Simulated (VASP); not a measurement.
# Gap, carriers and strain in TlCl

Aim: the gap of TlCl, the masses at its band edges and their response to strain. The start is a computed cell from the Materials Project.

Program: VASP 6.6.1. Level of theory: LDA; plane waves and PAW (Tl_d, Cl), in the first sound run; inputs show where later runs differ. Results are calculated unless marked as measured.

## (1) The structure

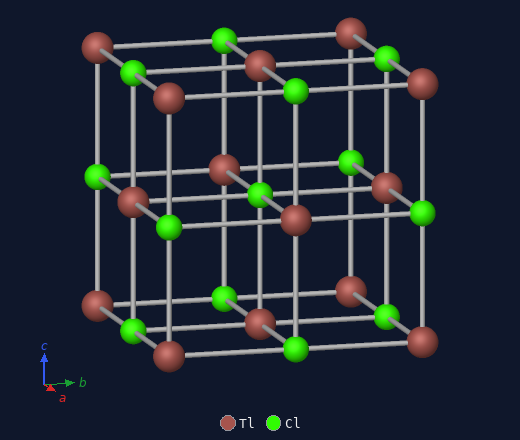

The starting structure, seen slightly off an axis (thallium brown, chlorine green). This picture shows the conventional cell, with its axes. Some periodic images of atoms are drawn too.

## (2) Relaxation of the atoms

The cell is kept as given; the atoms are relaxed first, so that no residual force shifts the band edges.

INCAR

```
SYSTEM = TlCl
PREC = Accurate
ENCUT = 400
EDIFF = 1E-06
NELM = 100
ISMEAR = 0
SIGMA = 0.02
LREAL = .FALSE.
ALGO = Normal
GGA = CA
NBANDS = 16
LORBIT = 11
LWAVE = .FALSE.
LCHARG = .FALSE.
KPAR = 4
IBRION = 2
NSW = 40
ISIF = 2
EDIFFG = -0.005
```

POSCAR

```
TlCl
1.0
    0.0000000000      3.2195510000      3.2195510000
    3.2195510000      0.0000000000      3.2195510000
    3.2195510000      3.2195510000      0.0000000000
Tl Cl
1 1
Direct
    0.0000000000      0.0000000000      0.0000000000
    0.5000000000      0.5000000000      0.5000000000
```

KPOINTS

```
Automatic mesh
0
Gamma
8 8 8
0 0 0
```

Potentials, in the order of the species: Tl_d and Cl (LDA family, release 64).

Run with:

```
$ mpirun -np 4 vasp_std
```

The log of the run:

```text
[banner, memory and clock lines left out]
running    4 mpi-ranks, on    1 nodes
 distrk:  each k-point on    1 cores,    4 groups
 distr:  one band on    1 cores,    1 groups

 POSCAR found type information on POSCAR TlCl
 POSCAR found :  2 types and       2 ions
 LDA part: xc-table for (Slater(with rela. corr.)+CA(PZ))
 , standard interpolation
 POSCAR, INCAR and KPOINTS ok, starting setup
 FFT: planning ... GRIDC
 FFT: planning ... GRID_SOFT
 FFT: planning ... GRID
 WAVECAR not read
 entering main loop
       N       E                     dE             d eps       ncg     rms          rms(c)
DAV:   1     0.827437686551E+02    0.82744E+02   -0.86165E+03   976   0.869E+02
DAV:   2    -0.389652246519E+01   -0.86640E+02   -0.84662E+02  1128   0.203E+02
DAV:   3    -0.721881256035E+01   -0.33223E+01   -0.33179E+01  1152   0.366E+01
DAV:   4    -0.724216619744E+01   -0.23354E-01   -0.23352E-01  1280   0.356E+00
DAV:   5    -0.724255662234E+01   -0.39042E-03   -0.39042E-03  1192   0.416E-01    0.326E+00
DAV:   6    -0.691739496101E+01    0.32516E+00   -0.75744E-01  1136   0.420E+00    0.206E+00
DAV:   7    -0.689781933108E+01    0.19576E-01   -0.10683E-01  1144   0.143E+00    0.116E+00
DAV:   8    -0.689466932355E+01    0.31500E-02   -0.16428E-02  1160   0.841E-01    0.227E-01
DAV:   9    -0.689417972476E+01    0.48960E-03   -0.28898E-03  1176   0.258E-01    0.840E-02
DAV:  10    -0.689428309665E+01   -0.10337E-03   -0.32782E-04  1168   0.936E-02    0.225E-02
DAV:  11    -0.689426553449E+01    0.17562E-04   -0.12522E-04  1144   0.509E-02    0.102E-02
DAV:  12    -0.689426593016E+01   -0.39567E-06   -0.82816E-06  1176   0.163E-02
   1 F= -.68942659E+01 E0= -.68942659E+01  d E =-.689427E+01
 curvature:   0.00 expect dE= 0.000E+00 dE for cont linesearch  0.000E+00
 trial: gam= 0.00000 g(F)=  0.378E-59 g(S)=  0.000E+00 ort = 0.000E+00 (trialstep = 0.100E+01)
 search vector abs. value=  0.100E-09
 reached required accuracy - stopping structural energy minimisation
```

Elapsed: 5.8 s, on 4 MPI ranks of Intel Xeon 6975P-C (Granite Rapids), shared host; peak memory 0.59 GiB.

The logs omit lines about the potential files and the build; timing stands in the text.

Parts of OUTCAR (step 2):

```text
ion  position               nearest neighbor table
   1  0.000  0.000  0.000-   2 3.22   2 3.22   2 3.22   2 3.22   2 3.22   2 3.22
   2  0.500  0.500  0.500-   1 3.22   1 3.22   1 3.22   1 3.22   1 3.22   1 3.22

  LATTYP: Found a face centered cubic cell.
 ALAT       =     6.4391020000

 Subroutine GETGRP returns: Found 48 space group operations
 (whereof 48 operations were pure point group operations)

The static configuration has the point symmetry O_h .

 Found     29 irreducible k-points:

   k-points           NKPTS =     29   k-points in BZ     NKDIM =     29   number of bands    NBANDS=     16

   dimension x,y,z NGX =    30 NGY =   30 NGZ =   30
   dimension x,y,z NGXF=    60 NGYF=   60 NGZF=   60

   ENCUT  =  400.0 eV  29.40 Ry    5.42 a.u.   7.43  7.43  7.43*2*pi/ulx,y,z

   NELECT =      20.0000    total number of electrons

 k-points in reciprocal lattice and weights: Automatic mesh
   0.00000000  0.00000000  0.00000000       0.002
   0.12500000  0.00000000  0.00000000       0.016
   0.25000000  0.00000000  0.00000000       0.016
   0.37500000  0.00000000  0.00000000       0.016
   0.50000000  0.00000000  0.00000000       0.008
   0.12500000  0.12500000  0.00000000       0.012
   0.25000000  0.12500000  0.00000000       0.047
   0.37500000  0.12500000  0.00000000       0.047
   0.50000000  0.12500000  0.00000000       0.047
[...]
-0.37500000  0.50000000  0.12500000       0.023
  -0.25000000  0.50000000  0.25000000       0.012

 average (electrostatic) potential at core
       1 -86.6613       2 -96.7954

 E-fermi :   1.4435

 k-point     1 :       0.0000    0.0000    0.0000
  band No.  band energies     occupation
    ...
      6      -8.4118      2.00000
      7      -2.8004      2.00000
      8      -0.4932      2.00000
      9      -0.4932      2.00000
     10      -0.4932      2.00000
     11       8.0752      0.00000
     12       8.0752      0.00000
     13       8.0752      0.00000
     14      10.0626      0.00000
     15      10.0626      0.00000
    ...

 k-point     2 :       0.1250    0.0000    0.0000
  band No.  band energies     occupation
    ...
      6      -8.4137      2.00000
      7      -2.9978      2.00000
      8      -0.4700      2.00000
      9      -0.4700      2.00000
     10      -0.2207      2.00000
     11       6.8871      0.00000
     12       7.5797      0.00000
     13       7.5797      0.00000
     14       9.8199      0.00000
     15      10.3736      0.00000
    ...

 k-point     3 :       0.2500    0.0000    0.0000
  band No.  band energies     occupation
    ...
      6      -8.4023      2.00000
      7      -3.3707      2.00000
      8      -0.4114      2.00000
      9      -0.4114      2.00000
     10       0.3732      2.00000
     11       5.2699      0.00000
     12       6.7528      0.00000
     13       6.7528      0.00000
     14       9.7093      0.00000
     15      11.0808      0.00000
    ...

  Total       -1.0720300     -1.0720300     -1.0720300      0.0000000      0.0000000      0.0000000
  in kB      -25.7336619    -25.7336619    -25.7336619      0.0000000      0.0000000      0.0000000
  external PRESSURE =     -25.7336619 kB  Pullay stress =       0.0000000 kB

  energy-cutoff  :      400.00
  volume of cell :       66.74
      direct lattice vectors                 reciprocal lattice vectors
     0.000000000  3.219551000  3.219551000    -0.155301158  0.155301158  0.155301158
     3.219551000  0.000000000  3.219551000     0.155301158 -0.155301158  0.155301158
     3.219551000  3.219551000  0.000000000     0.155301158  0.155301158 -0.155301158

 POSITION                                       TOTAL-FORCE (eV/Angst)
 -----------------------------------------------------------------------------------
      0.00000      0.00000      0.00000         0.000000     -0.000000      0.000000
      3.21955      3.21955      3.21955        -0.000000      0.000000     -0.000000
 -----------------------------------------------------------------------------------
    total drift:                                0.000000      0.000000      0.000000

  FREE ENERGIE OF THE ION-ELECTRON SYSTEM (eV)
  ---------------------------------------------------
  free  energy   TOTEN  =        -6.8942659302 eV

  energy  without entropy=       -6.8942659302  energy(sigma->0) =       -6.89426593

 reached required accuracy - stopping structural energy minimisation

 total charge
# of ion       s       p       d       tot
------------------------------------------
    1        1.309   0.126   9.660  11.095
    2        1.599   3.459   0.000   5.058
--------------------------------------------------
tot          2.908   3.586   9.660  16.154

[... 3 further parts left out ...]
```

The gap is read on the k-mesh alone, so it is an upper bound where the band edges lie off the mesh. The run keeps the 48 symmetry operations of its start, so it cannot find a distortion of lower symmetry.

The forces vanish from the start, and no atom moves.

Numbers from this step:

| Quantity | Value |
| --- | --- |
| electronic steps | 12 |
| electrons | 20 |
| bands | 16 |
| irreducible k points | 29 |
| symmetry operations | 48 |
| free energy (TOTEN) | -6.894 eV |
| Fermi energy | 1.444 eV |
| pressure | -2.573 GPa |
| metallic | no |
| valence top at k | 0.5, 0, 0 |
| conduction bottom at k | 0.5, 0, 0 |
| least direct gap at k | 0.5, 0, 0 |
| gap on the k-mesh | 2.143 eV |
| least direct gap on the k-mesh | 2.143 eV |

## (3) Bands on a dense mesh

A dense even mesh and a path are solved together, since either alone can miss a band edge.

Edit INCAR of step 2 so:

```diff
@@ -10,3 +10,3 @@
 GGA = CA
-NBANDS = 16
+NBANDS = 22
 LORBIT = 11
@@ -15,5 +15,2 @@
 KPAR = 4
-IBRION = 2
-NSW = 40
 ISIF = 2
-EDIFFG = -0.005
```

POSCAR is that of step 2.

KPOINTS

```
Automatic mesh
0
Gamma
10 10 10
0 0 0
```

KPOINTS_OPT

```
Line mode
24
Line-mode
Reciprocal
  0.00000000   0.00000000   0.00000000 GAMMA
  0.50000000   0.00000000   0.50000000 X

  0.50000000   0.00000000   0.50000000 X
  0.50000000   0.25000000   0.75000000 W

  0.50000000   0.25000000   0.75000000 W
  0.37500000   0.37500000   0.75000000 K

  0.37500000   0.37500000   0.75000000 K
  0.00000000   0.00000000   0.00000000 GAMMA

  0.00000000   0.00000000   0.00000000 GAMMA
  0.50000000   0.50000000   0.50000000 L

  0.50000000   0.50000000   0.50000000 L
  0.62500000   0.25000000   0.62500000 U

  0.62500000   0.25000000   0.62500000 U
  0.50000000   0.25000000   0.75000000 W

  0.50000000   0.25000000   0.75000000 W
  0.50000000   0.50000000   0.50000000 L

  0.50000000   0.50000000   0.50000000 L
  0.37500000   0.37500000   0.75000000 K

  0.62500000   0.25000000   0.62500000 U
  0.50000000   0.00000000   0.50000000 X
```

Run with:

```
$ mpirun -np 4 vasp_std
```

The log of the run:

```text
[... set-up lines as in an earlier step ...]
 entering main loop
       N       E                     dE             d eps       ncg     rms          rms(c)
DAV:   1     0.858916535575E+02    0.85892E+02   -0.81338E+03  2164   0.631E+02
DAV:   2    -0.351578563270E+01   -0.89407E+02   -0.85907E+02  2470   0.173E+02
DAV:   3    -0.721257294489E+01   -0.36968E+01   -0.36803E+01  2556   0.300E+01
DAV:   4    -0.724211679804E+01   -0.29544E-01   -0.29541E-01  2356   0.317E+00
DAV:   5    -0.724257685241E+01   -0.46005E-03   -0.46005E-03  2642   0.387E-01    0.326E+00
DAV:   6    -0.691710756476E+01    0.32547E+00   -0.52362E-01  2312   0.306E+00    0.197E+00
DAV:   7    -0.689830773237E+01    0.18800E-01   -0.97048E-02  2482   0.107E+00    0.122E+00
DAV:   8    -0.689553472600E+01    0.27730E-02   -0.21981E-02  2344   0.716E-01    0.442E-01
DAV:   9    -0.689435419579E+01    0.11805E-02   -0.19012E-03  2386   0.181E-01    0.217E-01
DAV:  10    -0.689429178354E+01    0.62412E-04   -0.58204E-04  2398   0.959E-02    0.138E-02
DAV:  11    -0.689429145096E+01    0.33258E-06   -0.38180E-05  2560   0.240E-02    0.257E-02
DAV:  12    -0.689429135402E+01    0.96948E-07   -0.25551E-06  2300   0.710E-03
   1 F= -.68942914E+01 E0= -.68942914E+01  d E =-.135868E-26
 Start KPOINTS_OPT (optional k-point list driver)
k-point batch [1-47\240]
       N       E                     dE             ncg
DAV:   1    -0.134809390213E+04   -0.21752E+05     2164
DAV:   2    -0.543648386182E+04   -0.40884E+04     2492
DAV:   3    -0.558649999649E+04   -0.15002E+03     2564
DAV:   4    -0.558774052226E+04   -0.12405E+01     2336
DAV:   5    -0.558775991065E+04   -0.19388E-01     2734
DAV:   6    -0.558776030722E+04   -0.39657E-03     2450
DAV:   7    -0.558776031744E+04   -0.10220E-04     2734
DAV:   8    -0.558776031768E+04   -0.23919E-06     1694
[...]
k-point batch [236-240\240]
       N       E                     dE             ncg
DAV:   1     0.224455275238E+05   -0.29050E+04      228
DAV:   2     0.220101870562E+05   -0.43534E+03      274
DAV:   3     0.219943923797E+05   -0.15795E+02      282
DAV:   4     0.219942628943E+05   -0.12949E+00      232
DAV:   5     0.219942608562E+05   -0.20381E-02      292
DAV:   6     0.219942608163E+05   -0.39930E-04      266
DAV:   7     0.219942608154E+05   -0.94320E-06      292
```

Wall time 36 s (4 MPI ranks); peak memory 0.79 GiB; 2.3 min of CPU time.

OUTCAR, selected parts (step 3):

```text
The static configuration has the point symmetry O_h .

 Found     47 irreducible k-points:

   k-points           NKPTS =     47   k-points in BZ     NKDIM =     47   number of bands    NBANDS=     22

   NELECT =      20.0000    total number of electrons

 E-fermi :   1.4826

 k-point     1 :       0.0000    0.0000    0.0000
  band No.  band energies     occupation
    ...
      6      -8.4119      2.00000
      7      -2.8004      2.00000
      8      -0.4934      2.00000
      9      -0.4934      2.00000
     10      -0.4934      2.00000
     11       8.0752      0.00000
     12       8.0752      0.00000
     13       8.0752      0.00000
     14      10.0625      0.00000
     15      10.0625      0.00000
    ...

 k-point     2 :       0.1000    0.0000    0.0000
  band No.  band energies     occupation
    ...
      6      -8.4139      2.00000
      7      -2.9332      2.00000
      8      -0.4783      2.00000
      9      -0.4783      2.00000
     10      -0.3124      2.00000
     11       7.2195      0.00000
     12       7.7345      0.00000
     13       7.7345      0.00000
     14       9.8880      0.00000
     15      10.2723      0.00000
    ...

  Total       -1.0709723     -1.0709723     -1.0709723     -0.0000000     -0.0000000      0.0000000
  in kB      -25.7082731    -25.7082731    -25.7082731     -0.0000000     -0.0000000      0.0000000
  external PRESSURE =     -25.7082731 kB  Pullay stress =       0.0000000 kB

 POSITION                                       TOTAL-FORCE (eV/Angst)
 -----------------------------------------------------------------------------------
      0.00000      0.00000      0.00000        -0.000000     -0.000000      0.000000
      3.21955      3.21955      3.21955         0.000000      0.000000     -0.000000
 -----------------------------------------------------------------------------------
    total drift:                                0.000000      0.000000      0.000000

  FREE ENERGIE OF THE ION-ELECTRON SYSTEM (eV)
  ---------------------------------------------------
  free  energy   TOTEN  =        -6.8942913540 eV

  energy  without entropy=       -6.8942913540  energy(sigma->0) =       -6.89429135

[... 7 parts as in an earlier step ...]

[... 6 further parts left out ...]
```

This step gave:

```
bands                             : 22
irreducible k points              : 47
Fermi energy                      : 1.483 eV
pressure                          : -2.571 GPa
least gap on mesh and path        : 2.143 eV
least direct gap on mesh and path : 2.143 eV
```

The electronic bands at the labelled points (eV, zero at the valence-band top; v1 is the highest filled band, c1 the lowest empty one):

```csv
point,v4,v3,v2,v1,c1,c2,c3,c4
Γ,-4.14,-1.83,-1.83,-1.83,6.74,6.74,6.74,8.72
X,-3.63,-3.12,-2.31,-2.31,4.80,6.05,6.05,6.21
W,-4.24,-2.72,-2.72,-0.93,4.19,4.84,4.84,9.58
K,-4.32,-2.89,-2.07,-1.37,4.16,4.77,5.40,7.96
Γ,-4.14,-1.83,-1.83,-1.83,6.74,6.74,6.74,8.72
L,-5.11,-1.66,-1.66,0.00,2.14,4.58,4.58,9.07
U,-4.32,-2.89,-2.07,-1.37,4.16,4.77,5.40,7.96
W,-4.24,-2.72,-2.72,-0.93,4.19,4.84,4.84,9.58
L,-5.11,-1.66,-1.66,0.00,2.14,4.58,4.58,9.07
K,-4.32,-2.89,-2.07,-1.37,4.16,4.77,5.40,7.96
jump to U,-4.32,-2.89,-2.07,-1.37,4.16,4.77,5.40,7.96
X,-3.63,-3.12,-2.31,-2.31,4.80,6.05,6.05,6.21
```

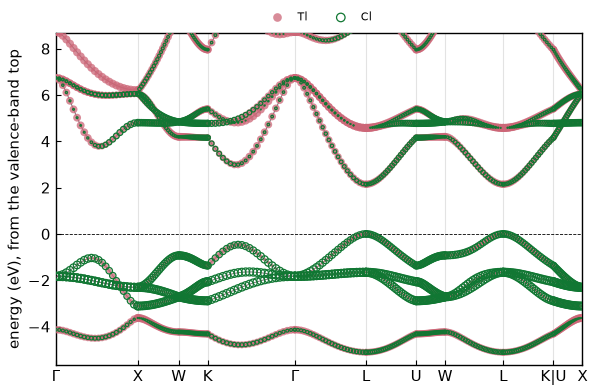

Electronic bands along the path; dots are coloured as in the legend, and their area grows with the weight.

The path shows a direct gap of 2.14 eV (valence top at L, conduction bottom at L).

(Continued in part 2 of 8.)

[Lines on the potential files, build, host, timing and source positions are cut from VASP's logs without a mark.]

[Logs are printed without paths, hosts, clocks, repeated set-up lines and the standing remarks that a program may print on its own settings, such as how far it seeks lower states.]

[Hosts, paths, dates, database ids (printed as entryN), source tags and the programs' standing remarks are cut or masked in the printed files.]

[In band tables of VASP the shares of atoms and orbitals are scaled to a sum of 1 inside the atoms' spheres.]
